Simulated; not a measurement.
Input structure:

```
La F
1.0
     3.92131    0.00000    0.00000
     0.00000    3.92131    0.00000
     0.00000    0.00000    6.69801
La F
2 6
Direct
  0.00000 0.00000 0.00000
  0.50000 0.50000 0.50000
  0.50000 0.00000 0.25000
  0.00000 0.50000 0.25000
  0.50000 0.50000 0.00000
  0.00000 0.50000 0.75000
  0.50000 0.00000 0.75000
  0.00000 0.00000 0.50000
```

**What crystal do these data define?**

The material is LaF3. The lattice is body-centred tetragonal and the space group I4/mmm (No. 139). The cell comprises 2 formula units: 2 La, 6 F. La is coordinated by twelve F in a distorted cuboctahedral arrangement at 2.58 to 2.77 Å. Each F has four La at 2.58 to 2.77 Å. The bonds build a three-dimensional framework.

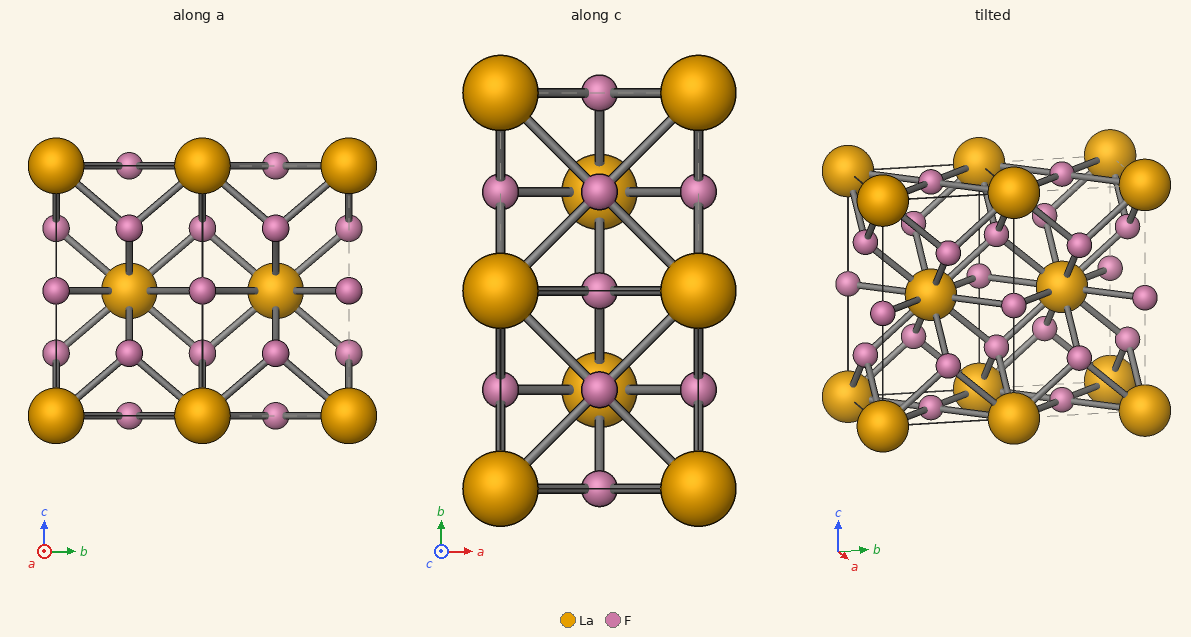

Drawn in the ball-and-stick manner and seen along the a axis, along the c axis and slightly off an axis. The structure is repeated 1×2×1 times; solid lines mark one conventional unit cell.

It derives from an entry, possibly a prediction, of the Crystallography Open Database. Relaxation method: DFT PBE+U, scalar-relativistic, plane waves, PAW.

The PBE+U cell relaxation behind this (4 atoms in its input) took 6 s (wall time) on 8 threads of Intel Xeon Platinum 8488C (Sapphire Rapids), with a peak memory of 0.58 GiB. The host was shared with other jobs. The program was a development build.
